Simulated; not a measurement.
# Zr: electron–phonon coupling and the meshes behind it

Zirconium (Zr, space group P6₃/mmc, No. 194), a = 3.235 Å and c = 5.165 Å. Computed with PBE. λ is the coupling constant of electrons and phonons, and the mesh of the coupling is the one on which the scattering of electrons was summed.

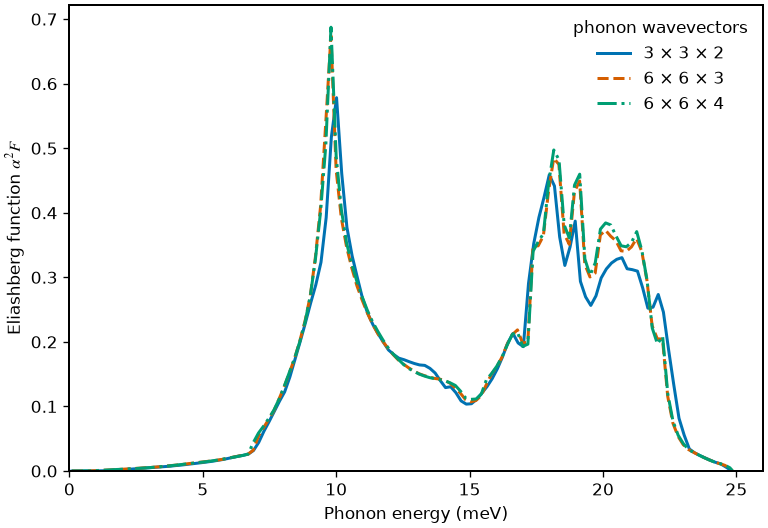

```
phonon wavevectors      k-points  mesh of the coupling      λ  mean resistivity at 300 K (μΩ cm)
         3 × 3 × 2     9 × 9 × 6           18 × 18 × 8  0.573                               45.9
         6 × 6 × 3   18 × 18 × 9          30 × 30 × 16  0.595                               46.7
         6 × 6 × 4  18 × 18 × 12          36 × 36 × 20  0.601                               47.0
```

From the coarsest to the finest set of meshes λ goes from 0.573 to 0.601; the last step changes it by 1.1 %. The meshes of electrons and phonons grow together, so the change belongs to both. Halving the mesh of the coupling within the last run changes λ by 5 %, so it is settled no better than that. How far the last value still is from that of endlessly fine meshes can't be read off these runs.

Measured cost of the runs behind these results (DFPT phonons and electron-phonon coupling, PBE, Zr, 2 atoms, cutoff 420 eV), all on 1 × NVIDIA GB200 (shared by up to 2 runs) with 16 threads of Arm Neoverse V2, shared host:

| k-mesh | q-mesh | dense mesh | wall time |
| --- | --- | --- | --- |
| 9×9×6 | 3×3×2 | 18×18×8 | 30 s |
| 18×18×9 | 6×6×3 | 30×30×16 | 2.6 min |
| 18×18×12 | 6×6×4 | 36×36×20 | 4.6 min |
